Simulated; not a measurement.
# SiP₂ (triplet): trial inputs and their diagnosis

3 inputs are run for SiP₂ (triplet) as typed; the log has to tell whether the result can be used and what must change.

Computed with an electronic-structure code, Gaussian basis. Level: the settings change from run to run.

14 further runs of the same task are left out: 9 that didn't finish, 5 set aside as unsound or not needed.

### Step 1. The geometry

The geometry is a PBE0/def2-TZVP stationary point (not a proven minimum) of the parent state, kept for this charge and spin.

3 atoms, charge 0, spin multiplicity 3.

Atoms are counted from 1 here; the program's logs count them from 0.

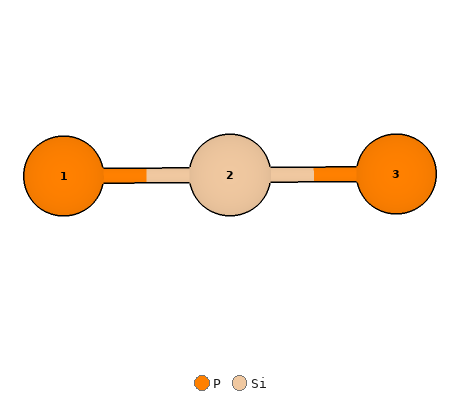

The geometry (phosphorus orange, silicon light orange); atoms are numbered from 1 in the order of the file.

### Step 2. Try 1

in.yaml

```yaml
crystal:
  periodic: [false, false, false]
  atoms:
    - {symbol: P, position_ang: [0.000000, 0.000000, 2.037300]}
    - {symbol: Si, position_ang: [0.000000, 0.000000, 0.000000]}
    - {symbol: P, position_ang: [0.000000, 0.000000, -2.037300]}
basis:
  gaussian: {orbitals: def2-SVPD}
magnetization: {spin_polarized: true, initial_magnetization: 2}
correlation: {method: ccsd, electrons: outside_noble_gas}
accuracy: high
scf: {omitted_lower_state_checks: [cluster_reference]}
nroots: 3
output: {forces: true}
```

Run with:

```sh
$ dft run in.yaml --threads 1 --pin off --events-out ev --progress --plain --max-ram 2393MiB
```

The program printed:

```text
Error: YAML parse error: error: line 13 column 1: unknown field `nroots`, expected one of crystal, accuracy, basis, kpoints, hamiltonian, magnetization, projection, total_charge, correlation, batch, efield, external_charges, scf, relax, neb, saddle, md, ramp, phonons, dielectric, real_time, elastic, magnetic_configurations, gw, evaluate, workflow, output, checkpoint, execution
  --> <input>:13:1
   |
11 | accuracy: high
12 | scf: {omitted_lower_state_checks: [cluster_reference]}
13 | nroots: 3
   | ^ unknown field `nroots`, expected one of crystal, accuracy, basis, kpoints, hamiltonian, magnetization, projection, total_charge, correlation, batch, efield, external_charges, scf, relax, neb, saddle, md, ramp, phonons, dielectric, real_time, elastic, magnetic_configurations, gw, evaluate, workflow, output, checkpoint, execution
14 | output: {forces: true}
   |
```

It took 0.03 s on 1 thread of Arm Neoverse V1, shared host.

What is wrong: The run was refused. The input holds a key that the program doesn't read here. To mend it, remove it or spell it as the reference does.

### Step 3. Try 2

in.yaml

```yaml
crystal:
  periodic: [false, false, false]
  atoms:
    - {symbol: P, position_ang: [0.000000, 0.000000, 2.037300]}
    - {symbol: Si, position_ang: [0.000000, 0.000000, 0.000000]}
    - {symbol: P, position_ang: [0.000000, 0.000000, -2.037300]}
basis:
  gaussian: {orbitals: "6-31G*"}
magnetization: {spin_polarized: false, initial_magnetization: 2}
correlation: {active_space: {ras: {orbitals: [6, 2, 34], electrons: 15, max_holes: 2, max_particles: 2}, fixed_orbitals: true}}
output: {forces: true}
```

Same command.

The program printed:

```text
Functional definition: HF
  name "HF"
  cite "Fock, Z. Phys. 61, 126 (1930) doi:10.1007/BF01340294"
  parent pbe
  exchange = exact_x
  correlation = 0
499 factors; integrals over basis functions are off by at most 6.2e-4 eV
mean field evaluation 1: about -26401.0725 eV, gradient 8.6e0 eV
mean field evaluation 2: about -26401.1119 eV, gradient 8.7e0 eV
mean field evaluation 4: about -26401.6175 eV, gradient 1.7e0 eV
mean field evaluation 8: about -26401.6410 eV, gradient 5.7e-4 eV
mean field evaluation 16: about -26401.6410 eV, gradient 3.3e-4 eV
mean field evaluation 32: about -26401.7430 eV, gradient 7.2e-1 eV
mean field evaluation 64: about -26401.6410 eV, gradient 4.5e-6 eV
mean field evaluation 96: about -26401.7168 eV, gradient 4.9e0 eV
mean field -26402.12805113 eV, -970.2603098738 hartree, gradient 1.7e-6 eV, S^2 2.000000; 12 other end points of the search recorded, 0 dependent functions left out
reference -26402.12805113 eV, -970.2603098738 hartree; 23, 21 occupied and 34, 36 virtual orbitals, 499 factors
Error: 15 electrons in 42 orbitals form no window around the highest filled level of the reference
```

It took 2.3 s on 1 thread of Arm Neoverse V1, shared host.

Diagnosis: The run stopped with an error. The electron count of the restricted space is wrong. To mend it, count the correlated electrons again.

### Step 4. Try 3

in.yaml

```yaml
crystal:
  periodic: [false, false, false]
  atoms:
    - {symbol: P, position_ang: [0.000000, 0.000000, 2.037300]}
    - {symbol: Si, position_ang: [0.000000, 0.000000, 0.000000]}
    - {symbol: P, position_ang: [0.000000, 0.000000, -2.037300]}
basis:
  gaussian: {orbitals: aug-cc-pVTZ, point_charges: [{charge: -0.50, position_ang: [4.606, 0.514, 0.800]}]}
magnetization: {spin_polarized: false, initial_magnetization: 2}
correlation: {method: ccsdtq, electrons: all}
scf: {lower_state_search: off}
```

Same command.

The program printed:

```text
Functional definition: HF
  name "HF"
  cite "Fock, Z. Phys. 61, 126 (1930) doi:10.1007/BF01340294"
  parent pbe
  exchange = exact_x
  correlation = 0
these checks for a lower state are left out or cut short: stability, starts, cluster_reference, orbital_swaps, neighbouring_geometries, increment
1628 factors; integrals over basis functions are off by at most 1.5e-7 eV
mean field evaluation 1: about -26403.3921 eV, gradient 8.4e0 eV
mean field evaluation 2: about -26403.6218 eV, gradient 8.8e0 eV
mean field evaluation 4: about -26404.0320 eV, gradient 5.5e0 eV
mean field evaluation 8: about -26404.2150 eV, gradient 6.5e-1 eV
mean field evaluation 16: about -26404.5095 eV, gradient 3.9e0 eV
mean field -26404.82916456 eV, -970.3595739617 hartree, gradient 3.1e-6 eV, S^2 2.000000; 0 other end points of the search recorded, 0 dependent functions left out
reference -26404.82916456 eV, -970.3595739617 hartree; 23, 21 occupied and 127, 129 virtual orbitals, 1628 factors
second order -13.67300028 eV of doubles, -0.15463874 eV of singles
Error: the tensor DIRECTION4 is too large, counted in double precision, for the memory of any host
refused for memory
```

Run time: 9.5 s. Hardware: 1 thread of Arm Neoverse V1, shared host; peak memory 0.38 GiB.

**Diagnosis.** The run was refused for memory. The method is too large for the memory allowed. To mend it, freeze cores, shrink the basis or take a lower level.

### Step 5. How the runs ended

```tsv
try	level	ended	cause	time
1	CCSD on UHF/def2-SVPD	refused	the input holds a key that the program doesn't read here	0.03 s
2	CISD/6-31G*	stopped by an error	the electron count of the restricted space is wrong	2.3 s
3	CCSDTQ on ROHF/aug-cc-pVTZ	out of memory	the method is too large for the memory allowed	9.5 s
```

1 refused, 1 stopped by an error, 1 out of memory.
